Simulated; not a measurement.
# Atoms in Li₆WO₆

Li₆WO₆ in the trigonal space group R3̄; a = 5.736 Å and c = 13.700 Å. This is the relaxed structure, by PBE.

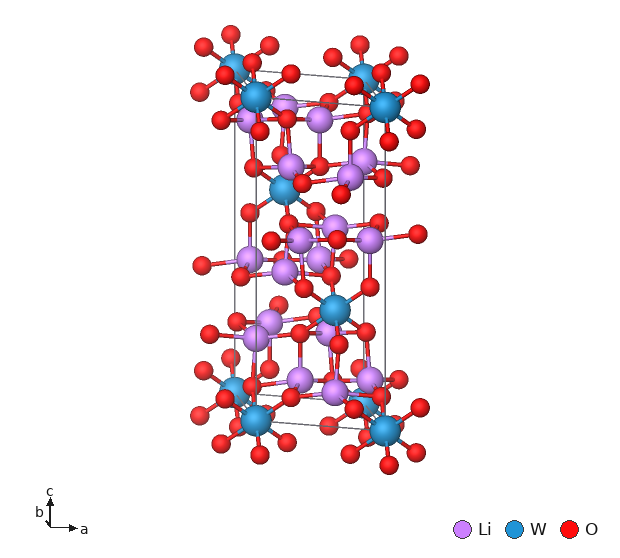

The frame is the conventional cell. Atoms beyond the cell are drawn where they complete the neighbours of those inside.

## Questions

1. How many O atoms surround each Li, and how far away?
2. By how many O atoms is W surrounded, and in which shape?

## Answers

1. Four O, one at 1.92 Å and three at 2.02–2.06 Å.
2. Six O, at the corners of a regular octahedron, 1.94 Å away.

Whether Li₆WO₆ takes this structure at room conditions isn't tested here.

Cost of the run (cell relaxation, PBE, Li6WO6, 13 atoms, k-mesh 6×6×6, cutoff 420 eV): 2.2 min of wall time on 1 thread of Arm Neoverse V2, shared host.
